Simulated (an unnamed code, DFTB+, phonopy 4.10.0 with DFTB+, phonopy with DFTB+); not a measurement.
# N (P6_3/mmc): a ladder of cost for phonons, part 3 of 5

Aim: how near do cheap force models come to DFT for the phonons of N (P6_3/mmc)?

unnamed code; DFT LDA, scalar-relativistic, plane waves, PAW (first level; the others are named where they enter).

So far, highest frequency (cm⁻¹): step 7 (reference phonons by linear response) 2381.

## (8) Relaxing the atoms, DFTB+ GFN1-xTB

The cell is kept, and the atoms are brought to rest at this level, so that the force constants belong to its own geometry. Extended tight binding keeps a minimal basis and fitted matrix elements, to save cost against DFT; its parameters were fitted to molecules.

This step: GFN1-xTB tight binding, periodic (DFTB+ 25.1).

File relax.py:

```python
import os
import numpy as np
from ase.io import read, write
from ase.units import Rydberg
from ase.calculators.dftb import Dftb
from ase.constraints import FixSymmetry
from ase.optimize import BFGS

def calculator(label):
    return Dftb(label=label, directory=label, kpts={'size': (6, 6, 4), 'gamma': True}, Hamiltonian_='xTB', Hamiltonian_Method='GFN1-xTB', Hamiltonian_SCCTolerance=1e-8, Hamiltonian_MaxSCCIterations=200, Hamiltonian_Filling='Fermi { Temperature [K] = 300 }', Hamiltonian_Mixer='Broyden { MixingParameter = 0.1 }')

atoms = read('POSCAR')
atoms.set_constraint(FixSymmetry(atoms))
atoms.calc = calculator('relax')
opt = BFGS(atoms, trajectory='relax.traj')
if not opt.run(fmax=0.002, steps=60):
    raise RuntimeError('relaxation not converged')
print('cell', atoms.cell.cellpar().round(4), 'volume per atom', round(atoms.get_volume() / len(atoms), 4))
atoms.set_constraint()
if not os.environ.get('OMPI_COMM_WORLD_RANK', '0').strip('0'):
    write('POSCAR_relaxed', atoms, format='vasp', direct=True, parallel=False)
```

File POSCAR:

```
N 
 1.0000000000000000
     3.5186758859388894    0.0000000024785924   -0.0000000000000000
    -1.7593379451159687    3.0472627036674980    0.0000000000000000
    -0.0000000000000000   -0.0000000000000000    6.8485922543431874
 N  
   4
Direct
  0.3333333333333332  0.6666666666666665  0.3298756474261306
  0.3333333333333332  0.6666666666666665  0.1701243525738694
  0.6666666666666665  0.3333333333333333  0.8298756474261305
  0.6666666666666665  0.3333333333333333  0.6701243525738694
```

On the command line:

```bash
$ OMP_NUM_THREADS=2 python relax.py
```

The program printed:

```text
[clock times left out]
Step          Energy          fmax
BFGS:    0     -344.869371        0.642244
BFGS:    1     -344.844527        1.934127
BFGS:    2     -344.872129        0.035175
BFGS:    3     -344.872138        0.001979
cell [  3.5187   3.5187   6.8486  90.      90.     120.    ] volume per atom 18.3582
```

Step by step:

| step | energy less that of the first step (eV) | largest force (eV/Å) |
| --- | --- | --- |
| 1 | 0.0000 | 0.6422 |
| 2 | 0.0248 | 1.9341 |
| 3 | -0.0028 | 0.0352 |
| 4 | -0.0028 | 0.0020 |

The free energy falls by 0.7 meV an atom, and the optimiser's largest gradient ends at 0.002 eV/Å.

## (9) Forces on displaced supercells, DFTB+ GFN1-xTB

Moving one atom of a 3×3×2 supercell by 0.03 Å and reading all forces gives a row of force constants; symmetry keeps the number of cells small.

File forces.py:

```python
import os
import numpy as np
from ase.io import read, write
from ase.units import Rydberg
from ase.calculators.dftb import Dftb
from glob import glob

def calculator(label):
    return Dftb(label=label, directory=label, kpts={'size': (2, 2, 2), 'gamma': True}, Hamiltonian_='xTB', Hamiltonian_Method='GFN1-xTB', Hamiltonian_SCCTolerance=1e-8, Hamiltonian_MaxSCCIterations=200, Hamiltonian_Filling='Fermi { Temperature [K] = 300 }', Hamiltonian_Mixer='Broyden { MixingParameter = 0.1 }')

forces = []
for name in sorted(glob('POSCAR-*')):
    atoms = read(name, format='vasp')
    atoms.calc = calculator(name.replace('POSCAR', 'disp'))
    forces.append(atoms.get_forces())
    print(name, 'energy', round(atoms.get_potential_energy(), 6), 'eV  largest force', round(float(abs(forces[-1]).max()), 5), 'eV/A', flush=True)
np.save('forces.npy', np.array(forces))
```

File POSCAR:

```
N 
 1.0000000000000000
     3.5186758901365067    0.0000000000000000    0.0000000000000000
    -1.7593379200682533    3.0472627229757947    0.0000000000000000
     0.0000000000000000    0.0000000000000000    6.8485923000000000
 N  
   4
Direct
  0.3333333333333333  0.6666666666666666  0.3301910000000000
  0.3333333333333333  0.6666666666666666  0.1698090000000000
  0.6666666666666666  0.3333333333333333  0.8301910000000000
  0.6666666666666666  0.3333333333333333  0.6698089999999999
```

File displace.py:

```python
import phonopy
from phonopy.interface.calculator import read_crystal_structure, write_supercells_with_displacements
cell, info = read_crystal_structure('POSCAR', interface_mode='vasp')
ph = phonopy.Phonopy(cell, supercell_matrix=[3, 3, 2], primitive_matrix='P')
ph.generate_displacements(distance=0.03)
write_supercells_with_displacements('vasp', ph.supercell, ph.supercells_with_displacements)
ph.save('phonopy_disp.yaml')
print(len(ph.supercells_with_displacements), 'displaced supercells of', len(ph.supercell), 'atoms')
```

On the command line:

```bash
$ python displace.py
$ OMP_NUM_THREADS=2 python forces.py
```

The program printed:

```text
POSCAR-001 energy -6207.659336 eV  largest force 3.17371 eV/A
POSCAR-002 energy -6207.655202 eV  largest force 3.77758 eV/A
```

The largest force components lie between 3.2 and 3.8 eV/Å.

## (10) From forces to phonons, DFTB+ GFN1-xTB

Forces over shifts give the constants, symmetry fills in the rest, and the drift of the forces is removed so that the acoustic modes vanish at Γ. Only wavevectors that fit the supercell are exact.

File phonons.py:

```python
import numpy as np
import phonopy

ph = phonopy.load('phonopy_disp.yaml', produce_fc=False, is_nac=False)
f = np.load('forces.npy')
ph.forces = f - f.mean(axis=1, keepdims=True)
ph.produce_force_constants()
ph.symmetrize_force_constants()
ph.run_mesh([3, 3, 2], is_gamma_center=True)
m = ph.get_mesh_dict()
for q, w, x in zip(m['qpoints'], m['weights'], m['frequencies']):
    print('q', np.round(q, 4), 'weight', w, 'THz', np.round(x, 3))
ph.run_mesh([15, 15, 15], is_gamma_center=True)
ph.run_thermal_properties(temperatures=[100, 300], cutoff_frequency=0.05)
for t, F, S, C in zip(*ph.thermal_properties.thermal_properties):
    print(f'T {t:.0f} K  F {F:.3f} kJ/mol  S {S:.3f} J/K/mol  Cv {C:.3f} J/K/mol')
```

On the command line:

```bash
$ python phonons.py
```

The program printed:

```text
<dir> DeprecationWarning: get_mesh_dict() is deprecated. Use the mesh property to access the Mesh result object; its qpoints, weights, frequencies, eigenvectors, and group_velocities attributes replace the dict keys.
  m = ph.get_mesh_dict()
q [0. 0. 0.] weight 1 THz [-3.598 -3.598 -3.034 -3.034  0.     0.     0.     1.375  1.375  1.851
 71.424 71.442]
q [0.3333 0.     0.    ] weight 6 THz [-3.643 -3.553 -3.181 -2.99   0.372  1.014  1.068  1.533  1.595  1.742
 71.428 71.438]
q [0.3333 0.3333 0.    ] weight 2 THz [-3.685 -3.391 -3.391 -2.945  0.856  1.381  1.381  1.473  1.473  1.762
 71.433 71.433]
q [ 0.   0.  -0.5] weight 1 THz [-3.349 -3.349 -3.349 -3.349  1.044  1.044  1.044  1.044  1.276  1.276
 71.433 71.433]
q [ 0.3333  0.     -0.5   ] weight 6 THz [-3.361 -3.361 -3.344 -3.344  0.779  0.779  1.198  1.198  1.749  1.749
 71.433 71.433]
q [ 0.3333  0.3333 -0.5   ] weight 2 THz [-3.369 -3.369 -3.334 -3.334  0.486  0.486  1.465  1.465  1.858  1.858
 71.433 71.433]
T 100 K  F 25.532 kJ/mol  S 81.219 J/K/mol  Cv 48.284 J/K/mol
T 300 K  F 2.933 kJ/mol  S 135.301 J/K/mol  Cv 49.722 J/K/mol
```

Worked out from the results:

* share of modes beyond 3i cm⁻¹ on the dense interpolated mesh: 0.3333
* lowest frequency on the path: -122.9 cm⁻¹
* highest optical zone-centre mode (no LO-TO term): 2383 cm⁻¹
* lowest optical zone-centre mode: -120.0 cm⁻¹
* lowest mode on the q mesh (acoustic ones at the zone centre apart): -122.9 cm⁻¹

No LO-TO term; unit eigenvectors of the mass-weighted matrix. Modes at Γ (negative means imaginary):

| mode | frequency (cm⁻¹) |
| --- | --- |
| 1 | -120.0 |
| 2 | -120.0 |
| 3 | -101.2 |
| 4 | -101.2 |
| 5 | 0.0 |
| 6 | 0.0 |
| 7 | 0.0 |
| 8 | 45.9 |
| 9 | 45.9 |
| 10 | 61.7 |
| 11 | 2382.4 |
| 12 | 2383.1 |

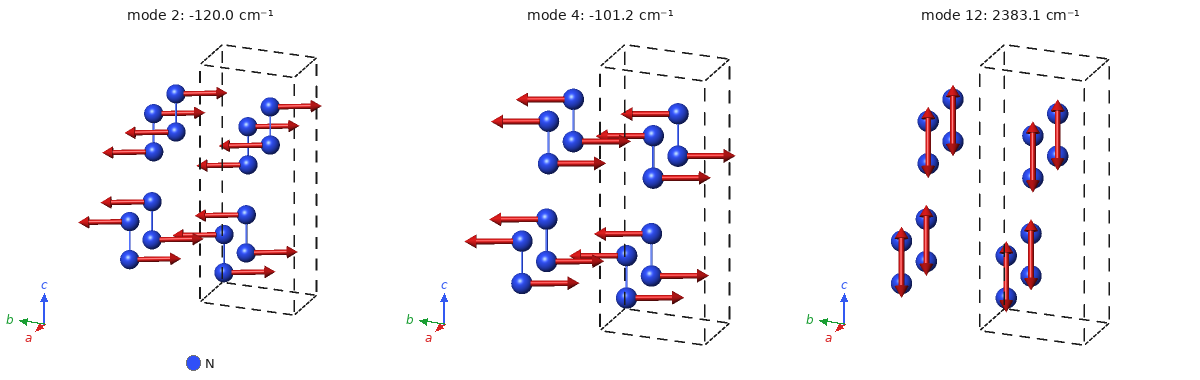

Displacement patterns of modes 2, 4 and 12 at Γ; arrows are exaggerated. 2×2×1 cells are drawn.

Frequencies (cm⁻¹) at each irreducible wavevector; negative means imaginary. Frequencies by wavevector:

| q (fractions) | star | mode 1 | mode 2 | mode 3 | mode 4 | mode 10 | mode 11 | mode 12 |
| --- | --- | --- | --- | --- | --- | --- | --- | --- |
| 0 0 0 | 1 | -120 | -120 | -101.2 | -101.2 | 61.75 | 2382 | 2383 |
| 0.3333 0 0 | 6 | -121.5 | -118.5 | -106.1 | -99.73 | 58.12 | 2383 | 2383 |
| 0.3333 0.3333 0 | 2 | -122.9 | -113.1 | -113.1 | -98.24 | 58.77 | 2383 | 2383 |
| 0 0 -0.5 | 1 | -111.7 | -111.7 | -111.7 | -111.7 | 42.56 | 2383 | 2383 |
| 0.3333 0 -0.5 | 6 | -112.1 | -112.1 | -111.5 | -111.5 | 58.34 | 2383 | 2383 |
| 0.3333 0.3333 -0.5 | 2 | -112.4 | -112.4 | -111.2 | -111.2 | 61.97 | 2383 | 2383 |

Phonopy, no LO-TO term. The phonon branches at the labelled points (cm⁻¹):

| point | branch 1 | branch 2 | branch 3 | branch 4 | branch 9 | branch 10 | branch 11 | branch 12 |
| --- | --- | --- | --- | --- | --- | --- | --- | --- |
| Γ | -120 | -120 | -101 | -101 | 46 | 62 | 2382 | 2383 |
| M | -122 | -118 | -108 | -99 | 54 | 55 | 2383 | 2383 |
| K | -123 | -113 | -113 | -98 | 49 | 59 | 2383 | 2383 |
| Γ | -120 | -120 | -101 | -101 | 46 | 62 | 2382 | 2383 |
| A | -112 | -112 | -112 | -112 | 43 | 43 | 2383 | 2383 |
| L | -112 | -112 | -111 | -111 | 62 | 62 | 2383 | 2383 |
| H | -112 | -112 | -111 | -111 | 62 | 62 | 2383 | 2383 |
| A | -112 | -112 | -112 | -112 | 43 | 43 | 2383 | 2383 |
| jump to L | -112 | -112 | -111 | -111 | 62 | 62 | 2383 | 2383 |
| M | -122 | -118 | -108 | -99 | 54 | 55 | 2383 | 2383 |
| jump to H | -112 | -112 | -111 | -111 | 62 | 62 | 2383 | 2383 |
| K | -123 | -113 | -113 | -98 | 49 | 59 | 2383 | 2383 |

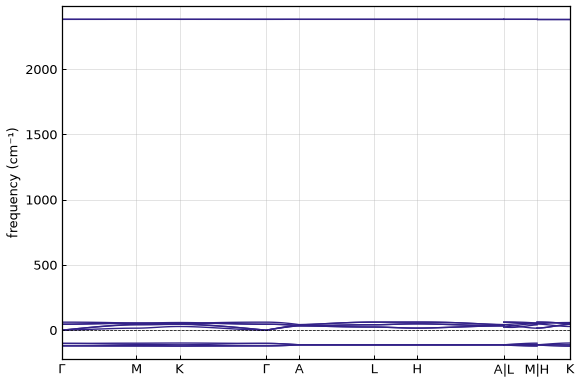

Phonon branches along the path.

The thermal lines of the log leave the imaginary modes out and are not taken as results.

The highest mode goes from 2380.9 cm⁻¹ in the first level to 2383.1 cm⁻¹ in the same cell, which was relaxed with LDA and not with GFN1-xTB.

## (11) Side by side: unnamed-code LDA and DFTB+ GFN1-xTB

Modes are matched by rank at each shared wavevector, so modes of unlike symmetry can be paired where their order differs.

Numbers from this step:

```
root-mean-square difference             : 66.42 cm⁻¹
largest difference                      : 181.6 cm⁻¹
root-mean-square difference on the path : 60.5 cm⁻¹
largest difference on the path          : 146.3 cm⁻¹
```

The 12 of 69 modes that differ most. Frequencies side by side:

| q (reciprocal lattice) | mode | unnamed-code LDA (cm⁻¹) | DFTB+ GFN1-xTB (cm⁻¹) |
| --- | --- | --- | --- |
| 0 0 0 | 6 | 80.36 | -101.2 |
| 0 0 0 | 7 | 80.36 | -101.2 |
| 0 0 -0.5 | 1 | -40.88 | -111.7 |
| 0 0 -0.5 | 2 | -40.88 | -111.7 |
| 0 0 -0.5 | 3 | -40.88 | -111.7 |
| 0 0 -0.5 | 4 | -40.88 | -111.7 |
| 0 0.3333 0 | 4 | 24.25 | -99.73 |
| 0 0.3333 -0.5 | 3 | 16.01 | -111.5 |
| 0 0.3333 -0.5 | 4 | 16.01 | -111.5 |
| 0.3333 0.3333 0 | 4 | 48.11 | -98.24 |
| 0.3333 0.3333 -0.5 | 3 | 27.72 | -111.2 |
| 0.3333 0.3333 -0.5 | 4 | 27.72 | -111.2 |

Lines: unnamed-code LDA. Phonon branches along the path, in cm⁻¹:

| point | branch 1 | branch 2 | branch 3 | branch 4 | branch 9 | branch 10 | branch 11 | branch 12 |
| --- | --- | --- | --- | --- | --- | --- | --- | --- |
| Γ | -69 | -69 | 0 | 0 | 106 | 106 | 2379 | 2381 |
| M | -90 | -80 | -37 | 28 | 110 | 116 | 2378 | 2378 |
| K | -100 | -58 | -58 | 48 | 98 | 122 | 2378 | 2378 |
| Γ | -69 | -69 | 0 | 0 | 106 | 106 | 2379 | 2381 |
| A | -41 | -41 | -41 | -41 | 91 | 91 | 2380 | 2380 |
| L | -50 | -50 | 25 | 25 | 100 | 100 | 2378 | 2378 |
| H | -48 | -48 | 28 | 28 | 104 | 104 | 2378 | 2378 |
| A | -41 | -41 | -41 | -41 | 91 | 91 | 2380 | 2380 |
| L | -50 | -50 | 25 | 25 | 100 | 100 | 2378 | 2378 |
| M | -90 | -80 | -37 | 28 | 110 | 116 | 2378 | 2378 |
| H | -48 | -48 | 28 | 28 | 104 | 104 | 2378 | 2378 |
| K | -100 | -58 | -58 | 48 | 98 | 122 | 2378 | 2378 |

The same for DFTB+ GFN1-xTB:

(Unchanged from step 10.)

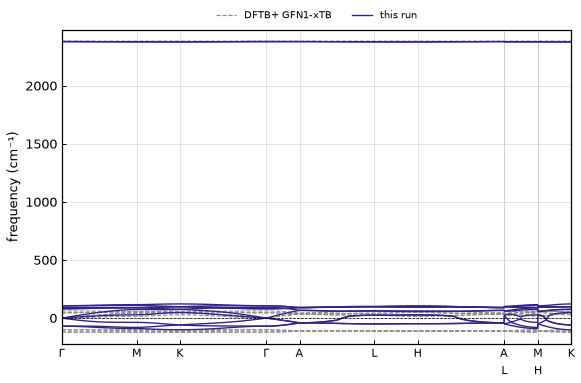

Phonon branches along the path; dashed: DFTB+ GFN1-xTB.

Differences on the mesh leave out the acoustic modes at Γ and count each listed wavevector once.

The largest difference on the solved modes is 181.6 cm⁻¹, 7.6 % of the first level's highest frequency, between 80 and 101i cm⁻¹ as paired by rank.

## (12) The level's own cell, DFTB+ GFN1-xTB

A level has its own equilibrium cell, which is sought here; levels that aren't relaxed below take the first one's cell. 

relax.py: that of step 8 with these lines changed.

```diff
@@ -7,2 +7,3 @@
 from ase.optimize import BFGS
+from ase.filters import FrechetCellFilter
 
@@ -14,3 +15,3 @@
 atoms.calc = calculator('relax')
-opt = BFGS(atoms, trajectory='relax.traj')
+opt = BFGS(FrechetCellFilter(atoms), trajectory='relax.traj')
 if not opt.run(fmax=0.002, steps=60):
```

File POSCAR:

```
N 
 1.0000000000000000
     3.5186758859388894    0.0000000024785924   -0.0000000000000000
    -1.7593379451159687    3.0472627036674980    0.0000000000000000
    -0.0000000000000000   -0.0000000000000000    6.8485922543431874
 N  
   4
Direct
  0.3333333333333332  0.6666666666666665  0.3298756474261306
  0.3333333333333332  0.6666666666666665  0.1701243525738694
  0.6666666666666665  0.3333333333333333  0.8298756474261305
  0.6666666666666665  0.3333333333333333  0.6701243525738694
```

On the command line:

```bash
$ OMP_NUM_THREADS=2 python relax.py
```

The program printed:

```text
[clock times left out]
Step          Energy          fmax
BFGS:    0     -344.869371        0.642244
BFGS:    1     -344.838981        2.114266
BFGS:    2     -344.872150        0.036718
[...]
BFGS:   18     -344.883039        0.047517
BFGS:   19     -344.883075        0.001948
cell [  3.2411   3.2411   7.0869  90.      90.     120.    ] volume per atom 16.1178
```

Step by step:

| step | energy less that of the first step (eV) | largest force (eV/Å) | volume (Å³) |
| --- | --- | --- | --- |
| 1 | 0.0000 | 0.6422 | 73.43 |
| 2 | 0.0304 | 2.1117 | 73.51 |
| 3 | -0.0028 | 0.0367 | 73.43 |
| 4 | -0.0028 | 0.0032 | 73.42 |
| 5 | -0.0029 | 0.0428 | 73.36 |
| 6 | -0.0031 | 0.1299 | 73.14 |
| 7 | -0.0036 | 0.2489 | 72.57 |
| 8 | -0.0047 | 0.4177 | 71.09 |
| 9 | -0.0068 | 0.5592 | 68.21 |
| 10 | -0.0089 | 0.4915 | 65.08 |
| 11 | -0.0103 | 0.2156 | 64.00 |
| 12 | -0.0107 | 0.0026 | 64.37 |
| 13 | -0.0107 | 0.0110 | 64.38 |
| 14 | -0.0109 | 0.1027 | 64.51 |
| 15 | -0.0112 | 0.1868 | 64.60 |
| 16 | -0.0121 | 0.2835 | 64.67 |
| 17 | -0.0133 | 0.2428 | 64.70 |
| 18 | -0.0136 | 0.0871 | 64.84 |
| 19 | -0.0137 | 0.0457 | 64.76 |
| 20 | -0.0137 | 0.0019 | 64.47 |

| conventional cell, symmetrised | before | after | change |
| --- | --- | --- | --- |
| a (Å) | 3.519 | 3.241 | -7.9 % |
| b (Å) | 3.519 | 3.241 | -7.9 % |
| c (Å) | 6.849 | 7.087 | +3.5 % |
| volume (Å³/atom) | 18.36 | 16.12 | -12.2 % |

The atoms that moved most (Å, as changes of fractional coordinates times the final cell):

| atom | dx | dy | dz | length |
| --- | --- | --- | --- | --- |
| N1 | 0.000 | 0.000 | -0.017 | 0.017 |
| N2 | 0.000 | 0.000 | 0.017 | 0.017 |
| N4 | 0.000 | 0.000 | 0.017 | 0.017 |
| N3 | 0.000 | 0.000 | -0.017 | 0.017 |

The relaxed structure:

```
N
1.0
     3.24107    0.00000    0.00000
    -1.62054    2.80685    0.00000
     0.00000    0.00000    7.08691
N
4
Direct
  0.33333 0.66667 0.32749
  0.33333 0.66667 0.17251
  0.66667 0.33333 0.82749
  0.66667 0.33333 0.67251
```

Worked out from the results:

* volume per atom: 16.12 Å³

Its volume is 12.2 % below that of the first level.

## (13) Forces on displaced supercells, DFTB+ GFN1-xTB (own cell)

forces.py is that of step 9.

File POSCAR:

```
N 
 1.0000000000000000
     3.2410718494850634    0.0000000000000000    0.0000000000000000
    -1.6205359247425317    2.8068505571446791    0.0000000000000000
     0.0000000000000000    0.0000000000000000    7.0869128999999997
 N  
   4
Direct
  0.3333333333333333  0.6666666666666666  0.3274907000000000
  0.3333333333333333  0.6666666666666666  0.1725093000000000
  0.6666666666666665  0.3333333333333333  0.8274907000000000
  0.6666666666666665  0.3333333333333333  0.6725093000000000
```

displace.py is that of step 9.

On the command line:

```bash
$ python displace.py
$ OMP_NUM_THREADS=2 python forces.py
```

The program printed:

```text
POSCAR-001 energy -6207.853096 eV  largest force 3.29022 eV/A
POSCAR-002 energy -6207.848191 eV  largest force 3.95472 eV/A
```

The largest force components lie between 3.3 and 4.0 eV/Å.

## (14) Force constants by phonopy, DFTB+ GFN1-xTB (own cell)

phonons.py is that of step 10.

On the command line:

```bash
$ python phonons.py
```

The program printed:

```text
<dir> DeprecationWarning: get_mesh_dict() is deprecated. Use the mesh property to access the Mesh result object; its qpoints, weights, frequencies, eigenvectors, and group_velocities attributes replace the dict keys.
  m = ph.get_mesh_dict()
q [0. 0. 0.] weight 1 THz [-3.718 -3.718 -3.189 -3.189 -0.    -0.     0.     1.352  1.352  2.153
 71.457 71.483]
q [0.3333 0.     0.    ] weight 6 THz [-3.788 -3.716 -3.353 -3.162  0.95   1.084  1.759  1.99   1.993  2.32
 71.462 71.476]
q [0.3333 0.3333 0.    ] weight 2 THz [-3.849 -3.57  -3.57  -3.122  1.633  1.633  1.857  2.156  2.156  2.428
 71.469 71.469]
q [ 0.   0.  -0.5] weight 1 THz [-3.482 -3.482 -3.482 -3.482  1.02   1.02   1.02   1.02   1.496  1.496
 71.47  71.47 ]
q [ 0.3333  0.     -0.5   ] weight 6 THz [-3.512 -3.512 -3.5   -3.5    1.257  1.257  1.471  1.471  2.32   2.32
 71.469 71.469]
q [ 0.3333  0.3333 -0.5   ] weight 2 THz [-3.531 -3.531 -3.501 -3.501  1.078  1.078  2.204  2.204  2.38   2.38
 71.469 71.469]
T 100 K  F 27.292 kJ/mol  S 65.045 J/K/mol  Cv 47.067 J/K/mol
T 300 K  F 8.010 kJ/mol  S 118.570 J/K/mol  Cv 49.578 J/K/mol
```

Numbers from this step:

```
lowest frequency on the path                                       : -128.4 cm⁻¹
highest optical zone-centre mode (no LO-TO term)                   : 2384 cm⁻¹
lowest optical zone-centre mode                                    : -124.0 cm⁻¹
lowest mode on the q mesh (acoustic ones at the zone centre apart) : -128.4 cm⁻¹
```

No LO-TO term; unit eigenvectors of the mass-weighted matrix. Modes at Γ (negative means imaginary):

| mode | frequency (cm⁻¹) |
| --- | --- |
| 1 | -124.0 |
| 2 | -124.0 |
| 3 | -106.4 |
| 4 | -106.4 |
| 5 | 0.0 |
| 6 | 0.0 |
| 7 | 0.0 |
| 8 | 45.1 |
| 9 | 45.1 |
| 10 | 71.8 |
| 11 | 2383.6 |
| 12 | 2384.4 |

Frequencies (cm⁻¹) at each irreducible wavevector; negative means imaginary. Frequencies by wavevector:

| q (fractions) | star | mode 1 | mode 2 | mode 3 | mode 4 | mode 10 | mode 11 | mode 12 |
| --- | --- | --- | --- | --- | --- | --- | --- | --- |
| 0 0 0 | 1 | -124 | -124 | -106.4 | -106.4 | 71.82 | 2384 | 2384 |
| 0.3333 0 0 | 6 | -126.4 | -124 | -111.8 | -105.5 | 77.38 | 2384 | 2384 |
| 0.3333 0.3333 0 | 2 | -128.4 | -119.1 | -119.1 | -104.1 | 80.97 | 2384 | 2384 |
| 0 0 -0.5 | 1 | -116.2 | -116.2 | -116.2 | -116.2 | 49.9 | 2384 | 2384 |
| 0.3333 0 -0.5 | 6 | -117.2 | -117.2 | -116.8 | -116.8 | 77.38 | 2384 | 2384 |
| 0.3333 0.3333 -0.5 | 2 | -117.8 | -117.8 | -116.8 | -116.8 | 79.39 | 2384 | 2384 |

Phonopy, no LO-TO term. The phonon branches at the labelled points (cm⁻¹):

| point | branch 1 | branch 2 | branch 3 | branch 4 | branch 9 | branch 10 | branch 11 | branch 12 |
| --- | --- | --- | --- | --- | --- | --- | --- | --- |
| Γ | -124 | -124 | -106 | -106 | 45 | 72 | 2384 | 2384 |
| M | -127 | -124 | -114 | -105 | 78 | 84 | 2384 | 2384 |
| K | -128 | -119 | -119 | -104 | 72 | 81 | 2384 | 2384 |
| Γ | -124 | -124 | -106 | -106 | 45 | 72 | 2384 | 2384 |
| A | -116 | -116 | -116 | -116 | 50 | 50 | 2384 | 2384 |
| L | -118 | -118 | -117 | -117 | 86 | 86 | 2384 | 2384 |
| H | -118 | -118 | -117 | -117 | 79 | 79 | 2384 | 2384 |
| A | -116 | -116 | -116 | -116 | 50 | 50 | 2384 | 2384 |
| jump to L | -118 | -118 | -117 | -117 | 86 | 86 | 2384 | 2384 |
| M | -127 | -124 | -114 | -105 | 78 | 84 | 2384 | 2384 |
| jump to H | -118 | -118 | -117 | -117 | 79 | 79 | 2384 | 2384 |
| K | -128 | -119 | -119 | -104 | 72 | 81 | 2384 | 2384 |

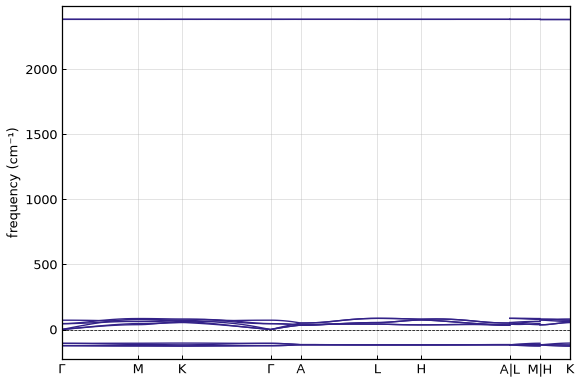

Phonon branches along the path.

The thermal lines of the log leave the imaginary modes out and are not taken as results.

The highest mode goes from 2381 cm⁻¹ in the first level to 2384 cm⁻¹, in a cell 12.2 % smaller, which alone would push it that way.

(Part 3 of 5 ends here.)

[Host names and launcher messages were left out of these logs when they were recorded.]

[Logs are printed without paths, hosts, clocks, repeated set-up lines and the standing remarks that a program may print on its own settings, such as how far it seeks lower states.]

[Hosts, paths, dates, database ids (printed as entryN), source tags and the programs' standing remarks are cut or masked in the printed files.]
